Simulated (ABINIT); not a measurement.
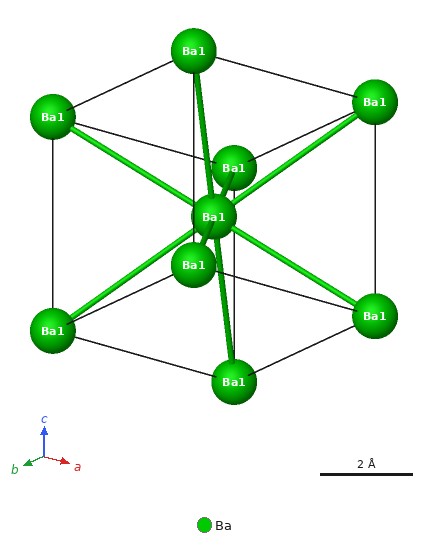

*The input geometry (ball-and-stick view of the cell 2 times as large as that of the calculation, set on its symmetry axes, seen at an oblique angle; atoms are numbered from 1 in the order of the input). An atom can appear more than once, as a periodic image.*

Near neighbours in the periodic cell (some may lie outside the picture): Ba has 8 Ba at 4.37 Å.

**Phonon bands calculation of Ba (part 1 of 2)**

The run: phonon bands calculation of Ba (1 atom in the cell). Method and program: Kohn-Sham DFT of a periodic cell, PBE, PseudoDojo NC SR PBE v0.4.1 standard, no spin polarisation (ABINIT 10.8.3).

The structure derives from an entry of the Crystallography Open Database.

### Input file
```
# Datasets
ndtset 4

# Pseudopotentials
pp_dirpath "./"
pseudos "Ba.upf"

# Structure
acell 4.3678059136 4.3678059136 4.3678059136 Angstrom
rprim
    -0.5773502692     0.5773502692     0.5773502692
     0.5773502692    -0.5773502692     0.5773502692
     0.5773502692     0.5773502692    -0.5773502692
ntypat 1
znucl 56
natom 1
typat 1
chkprim 0
chksymtnons 0
tolsym 1.0e-6
xred
            0.0            0.0            0.0

# Plane-wave basis
ecut 22.0
ecutsm 0.5

# k points
ngkpt 8 8 8
nshiftk 1
shiftk 0.0 0.0 0.0

# Exchange and correlation
ixc 11

# Bands and occupations
nband 13
occopt 3
tsmear 0.136 eV

# SCF cycle
nstep 80

# Output
prteig 0
prtebands 0
prtwf 0
prtden 0
prtpot 0

# Dataset 1: ground state
kptopt1 1
tolvrs1 1.0e-15
prtwf1 1
tolwfr1 1.0e-14
nbdbuf1 4
nline1 6

# Dataset 2: response at q = 0 to atomic displacements
rfphon2 1
rfatpol2 1 1
rfdir2 1 1 1
getwfk2 1
kptopt2 2
nqpt2 1
qpt2 0.0 0.0 0.0
tolvrs2 1.0e-8

# Dataset 3: atomic displacements at q = 0.5 0.0 0.0
rfphon3 1
rfatpol3 1 1
rfdir3 1 1 1
getwfk3 1
kptopt3 3
nqpt3 1
qpt3 1/2 0.0 0.0
tolvrs3 1.0e-8

# Dataset 4: atomic displacements at q = 0.5 0.5 0.5
rfphon4 1
rfatpol4 1 1
rfdir4 1 1 1
getwfk4 1
kptopt4 3
nqpt4 1
qpt4 1/2 1/2 1/2
tolvrs4 1.0e-8
```

### File mrgddb.in
```
merged_DDB
Ba
4
runo_DS1_DDB
runo_DS2_DDB
runo_DS3_DDB
runo_DS4_DDB
```

### File anaddb.abi
```
ddb_filepath "merged_DDB"
output_file "anaddb.abo"
outdata_prefix "ana"
asr 1
chneut 0
dipdip 0
dieflag 0
enunit 0
ifcflag 1
brav 1
ngqpt 2 2 2
nqshft 1
q1shft 0.0 0.0 0.0
nqpath 6
ndivsm 6
qpath
     0.0000000000     0.0000000000     0.0000000000
     0.5000000000    -0.5000000000     0.5000000000
     0.0000000000     0.0000000000     0.5000000000
     0.0000000000     0.0000000000     0.0000000000
     0.2500000000     0.2500000000     0.2500000000
     0.5000000000    -0.5000000000     0.5000000000
prtdos 2
ng2qpt 20 20 20
dosdeltae 2.0e-5
```

Run on 4 threads of Arm Neoverse V1, 24 GiB of memory available, shared host.

Command:
```bash
mpirun --bind-to none -np 4 abinit run.abi > log 2>&1
mrgddb < mrgddb.in > mrgddb.log 2>&1
anaddb anaddb.abi > anaddb.log 2>&1
```

### Log
```
.Version 10.8.3 of ABINIT
 DATASET    1 : space group Im -3 m (#229); Bravais cI (body-center cubic)
================================================================================
 Values of the parameters that define the memory need for DATASET  1.
     intxc =       0    ionmov =       0      iscf =       7    lmnmax =       6
     lnmax =       6     mgfft =      36  mpssoang =       3    mqgrid =    3001
     natom =       1  nloc_mem =       1    nspden =       1   nspinor =       1
    nsppol =       1      nsym =      48    n1xccc =    2501    ntypat =       1
    occopt =       3   xclevel =       2
       mpw =        2154          nfft =       46656          nkpt =          29
================================================================================
================================================================================

 DATASET    2 : space group Im -3 m (#229); Bravais cI (body-center cubic)
================================================================================
 Values of the parameters that define the memory need for DATASET  2 (RF).
     intxc =       0      iscf =       7    lmnmax =       6     lnmax =       6
     mgfft =      36  mpssoang =       3    mqgrid =    3001     natom =       1
  nloc_mem =       1    nspden =       1   nspinor =       1    nsppol =       1
      nsym =      48    n1xccc =    2501    ntypat =       1    occopt =       3
   xclevel =       2
      nfft =       46656          nkpt =         260
================================================================================
================================================================================

 DATASET    3 : space group Im -3 m (#229); Bravais cI (body-center cubic)
================================================================================
 Values of the parameters that define the memory need for DATASET  3 (RF).
     intxc =       0      iscf =       7    lmnmax =       6     lnmax =       6
     mgfft =      36  mpssoang =       3    mqgrid =    3001     natom =       1
  nloc_mem =       1    nspden =       1   nspinor =       1    nsppol =       1
      nsym =      48    n1xccc =    2501    ntypat =       1    occopt =       3
   xclevel =       2
      nfft =       46656          nkpt =         512
================================================================================
================================================================================

 DATASET    4 : space group Im -3 m (#229); Bravais cI (body-center cubic)
================================================================================
 Values of the parameters that define the memory need for DATASET  4 (RF).
     intxc =       0      iscf =       7    lmnmax =       6     lnmax =       6
     mgfft =      36  mpssoang =       3    mqgrid =    3001     natom =       1
  nloc_mem =       1    nspden =       1   nspinor =       1    nsppol =       1
      nsym =      48    n1xccc =    2501    ntypat =       1    occopt =       3
   xclevel =       2
      nfft =       46656          nkpt =         512
================================================================================
================================================================================

--------------------------------------------------------------------------------
------------- Echo of variables that govern the present computation ------------
--------------------------------------------------------------------------------
 -outvars: echo values of preprocessed input variables --------
            acell      8.2539569478E+00  8.2539569478E+00  8.2539569478E+00 Bohr
              amu      1.37327000E+02
          chkprim           0
      chksymtnons           0
             ecut      2.20000000E+01 Hartree
           ecutsm      5.00000000E-01 Hartree
           getwfk1          0
           getwfk2          1
           getwfk3          1
           getwfk4          1
                       outvar_i_n : Printing only first  50 k-points.
              ixc          11
           jdtset        1    2    3    4
                       outvar_i_n : Printing only first  50 k-points.
           kptopt1          1
           kptopt2          2
           kptopt3          3
           kptopt4          3
         kptrlatt        8    0    0      0    8    0      0    0    8
          kptrlen      6.60316556E+01
            natom           1
            nband1         13
            nband2         13
            nband3         13
            nband4         13
           nbdbuf1          4
           nbdbuf2          2
           nbdbuf3          2
           nbdbuf4          2
           ndtset           4
            ngfft          36      36      36
             nkpt1         29
             nkpt2        260
             nkpt3        512
             nkpt4        512
            nline1          6
            nline2          4
            nline3          4
            nline4          4
             nqpt1          0
             nqpt2          1
             nqpt3          1
             nqpt4          1
            nstep          80
             nsym          48
           ntypat           1
                       prtocc : prtvol=0, do not print more k-points.
                       prtocc : prtvol=0, do not print more k-points.
                       prtocc : prtvol=0, do not print more k-points.
           occopt           3
        optdriver1          0
        optdriver2          1
        optdriver3          1
        optdriver4          1
           prtden           0
        prtebands           0
           prteig           0
            prtwf1          1
            prtwf2          0
            prtwf3          0
            prtwf4          0
              qpt1     0.00000000E+00  0.00000000E+00  0.00000000E+00
              qpt2     0.00000000E+00  0.00000000E+00  0.00000000E+00
              qpt3     5.00000000E-01  0.00000000E+00  0.00000000E+00
              qpt4     5.00000000E-01  5.00000000E-01  5.00000000E-01
           rfphon1          0
           rfphon2          1
           rfphon3          1
           rfphon4          1
            rprim     -5.7735026920E-01  5.7735026920E-01  5.7735026920E-01
                       5.7735026920E-01 -5.7735026920E-01  5.7735026920E-01
                       5.7735026920E-01  5.7735026920E-01 -5.7735026920E-01
          spgroup         229
           tolsym      1.00000000E-06
           tolvrs1     1.00000000E-15
           tolvrs2     1.00000000E-08
           tolvrs3     1.00000000E-08
           tolvrs4     1.00000000E-08
           tolwfr1     1.00000000E-14
           tolwfr2     0.00000000E+00
           tolwfr3     0.00000000E+00
           tolwfr4     0.00000000E+00
           tsmear      4.99790782E-03 Hartree
            typat      1
                       outvars : Printing only first  50 k-points.
            znucl       56.00000

================================================================================

 chkinp: Checking input parameters for consistency, jdtset=   1.

 chkinp: Checking input parameters for consistency, jdtset=   2.

 chkinp: Checking input parameters for consistency, jdtset=   3.

 chkinp: Checking input parameters for consistency, jdtset=   4.

================================================================================
== DATASET  1 ==================================================================

--- !DatasetInfo
iteration_state: {dtset: 1, }
dimensions: {natom: 1, nkpt: 29, mband: 13, nsppol: 1, nspinor: 1, nspden: 1, mpw: 2154, }
cutoff_energies: {ecut:  22.0, pawecutdg:  -1.0, }
electrons: {nelect:   1.00000000E+01, charge:   0.00000000E+00, occopt:   3.00000000E+00, tsmear:   4.99790782E-03, }
meta: {optdriver: 0, ionmov: 0, optcell: 0, iscf: 7, paral_kgb: 0, }
...

 Exchange-correlation functional for the present dataset will be:
  GGA: Perdew-Burke-Ernzerhof functional - ixc=11
  J.P.Perdew, K.Burke, M.Ernzerhof, PRL 77, 3865 (1996)

 Real(R)+Recip(G) space primitive vectors, cartesian coordinates (Bohr,Bohr^-1):
 R(1)= -4.7654243  4.7654243  4.7654243  G(1)=  0.0000000  0.1049225  0.1049225
 R(2)=  4.7654243 -4.7654243  4.7654243  G(2)=  0.1049225  0.0000000  0.1049225
 R(3)=  4.7654243  4.7654243 -4.7654243  G(3)=  0.1049225  0.1049225  0.0000000
 Unit cell volume ucvol=  4.3287720E+02 bohr^3
 Angles (23,13,12)=  1.09471221E+02  1.09471221E+02  1.09471221E+02 degrees

 getcut: wavevector=  0.0000  0.0000  0.0000  ngfft=  36  36  36
         ecut(hartree)=     22.000   => boxcut(ratio)=   2.06568

--- Pseudopotential description ------------------------------------------------
- pspini: atom type   1  psp file is ./Ba.upf
  56.00000  10.00000  171031                  znucl, zion, pspdat
12 -101130 2 -1 1958                          pspcod,pspxc,lmax,lloc,mmax
     nproj     2     2     2

   2.67515015E+02                                ecore*ucvol(ha*bohr**3)
--------------------------------------------------------------------------------

================================================================================

--- !BeginCycle
iteration_state: {dtset: 1, }
solver: {iscf: 7, nstep: 80, nline: 6, wfoptalg: 0, }
tolerances: {tolwfr: 1.00E-14, tolvrs: 1.00E-15, }
...

     iter   Etot(hartree)      deltaE(h)  residm     vres2
 ETOT  1  -28.085890146202    -2.809E+01 1.127E-02 5.953E-01
 ETOT  2  -28.091619637778    -5.729E-03 1.581E-08 8.276E-02
 ETOT  3  -28.091628920060    -9.282E-06 2.212E-07 5.606E-03
 ETOT  4  -28.091629536489    -6.164E-07 2.207E-08 2.771E-04
 ETOT  5  -28.091629572798    -3.631E-08 1.916E-09 5.642E-06
 ETOT  6  -28.091629573747    -9.490E-10 3.460E-11 2.018E-08
 ETOT  7  -28.091629573749    -2.032E-12 9.452E-14 1.219E-10
 ETOT  8  -28.091629573749    -8.527E-14 7.962E-15 1.585E-11
 ETOT  9  -28.091629573749     4.476E-13 7.921E-15 1.683E-12
 ETOT 10  -28.091629573750    -8.455E-13 7.999E-15 9.414E-15
 ETOT 11  -28.091629573749     4.512E-13 8.006E-15 1.444E-16

 At SCF step   11  max residual=  8.01E-15 < tolwfr=  1.00E-14 AND vres2   =  1.44E-16 < tolvrs=  1.00E-15 =>converged.

 Cartesian components of stress tensor (hartree/bohr^3)
  sigma(1 1)=  1.48642706E-06  sigma(3 2)=  0.00000000E+00
  sigma(2 2)=  1.48642706E-06  sigma(3 1)=  0.00000000E+00
  sigma(3 3)=  1.48642706E-06  sigma(2 1)=  0.00000000E+00

--- !ResultsGS
iteration_state: {dtset: 1, }
comment   : Summary of ground state results
lattice_vectors:
- [ -4.7654243,   4.7654243,   4.7654243, ]
- [  4.7654243,  -4.7654243,   4.7654243, ]
- [  4.7654243,   4.7654243,  -4.7654243, ]
lattice_lengths: [   8.25396,    8.25396,    8.25396, ]
lattice_angles: [109.471, 109.471, 109.471, ] # degrees, (23, 13, 12)
lattice_volume:   4.3287720E+02
convergence: {deltae:  4.512E-13, res2:  1.444E-16, residm:  8.006E-15, diffor: null, }
etotal    :  -2.80916296E+01
entropy   :   0.00000000E+00
fermie    :   1.50140444E-01
cartesian_stress_tensor: # hartree/bohr^3
- [  1.48642706E-06,   0.00000000E+00,   0.00000000E+00, ]
- [  0.00000000E+00,   1.48642706E-06,   0.00000000E+00, ]
- [  0.00000000E+00,   0.00000000E+00,   1.48642706E-06, ]
pressure_GPa:  -4.3732E-02
xred      :
- [  0.0000E+00,   0.0000E+00,   0.0000E+00, Ba]
cartesian_forces: # hartree/bohr
- [ -0.00000000E+00,  -0.00000000E+00,  -0.00000000E+00, ]
force_length_stats: {min:   0.00000000E+00, max:   0.00000000E+00, mean:   0.00000000E+00, }
...

 Integrated electronic density in atomic spheres:
 ------------------------------------------------
 Atom  Sphere_radius  Integrated_density
    1        2.00000          5.29678109
================================================================================

 ----iterations are completed or convergence reached----

 Mean square residual over all n,k,spin=   21.956E-16; max=  80.060E-16
 reduced coordinates (array xred) for    1 atoms
       0.000000000000      0.000000000000      0.000000000000
 rms dE/dt=  0.0000E+00; max dE/dt=  0.0000E+00; dE/dt below (all hartree)
    1       0.000000000000      0.000000000000      0.000000000000

 cartesian coordinates (angstrom) at end:
    1      0.00000000000000     0.00000000000000     0.00000000000000

 cartesian forces (hartree/bohr) at end:
    1     -0.00000000000000    -0.00000000000000    -0.00000000000000
 frms,max,avg= 0.0000000E+00 0.0000000E+00   0.000E+00  0.000E+00  0.000E+00 h/b

 cartesian forces (eV/Angstrom) at end:
    1     -0.00000000000000    -0.00000000000000    -0.00000000000000
 frms,max,avg= 0.0000000E+00 0.0000000E+00   0.000E+00  0.000E+00  0.000E+00 e/A
 length scales=  8.253956947824  8.253956947824  8.253956947824 bohr
              =  4.367805913600  4.367805913600  4.367805913600 angstroms
 Fermi (or HOMO) energy (hartree) =   0.15014   Average Vxc (hartree)=  -0.27546
 Eigenvalues (hartree) for nkpt=  29  k points:
 kpt#   1, nband= 13, wtk=  0.00195, kpt=  0.0000  0.0000  0.0000 (reduced coord)
  -0.91358   -0.36048   -0.36048   -0.36048    0.04872    0.21612    0.21612    0.21612
   0.26677    0.26677    0.39324    0.39324    0.39324
      occupation numbers for kpt#   1
   2.00000    2.00000    2.00000    2.00000    2.00000    0.00000    0.00000    0.00000
   0.00000    0.00000    0.00000    0.00000    0.00000
 prteigrs : prtvol=0 or 1, do not print more k-points.

--- !EnergyTerms
iteration_state     : {dtset: 1, }
comment             : Components of total free energy in Hartree
kinetic             :  6.46139280222522E+00
hartree             :  4.35065814383604E+00
xc                  : -6.61974604088777E+00
Ewald energy        : -1.90918648924545E+01
psp_core            :  6.17992858796633E-01
local_psp           : -1.72369667707910E+01
non_local_psp       :  3.43014513179761E+00
internal            : -2.80883887674778E+01
'-kT*entropy'       : -3.24080627140153E-03
total_energy        : -2.80916295737492E+01
total_energy_eV     : -7.64412182610311E+02
band_energy         : -3.78328251332597E+00
...
```
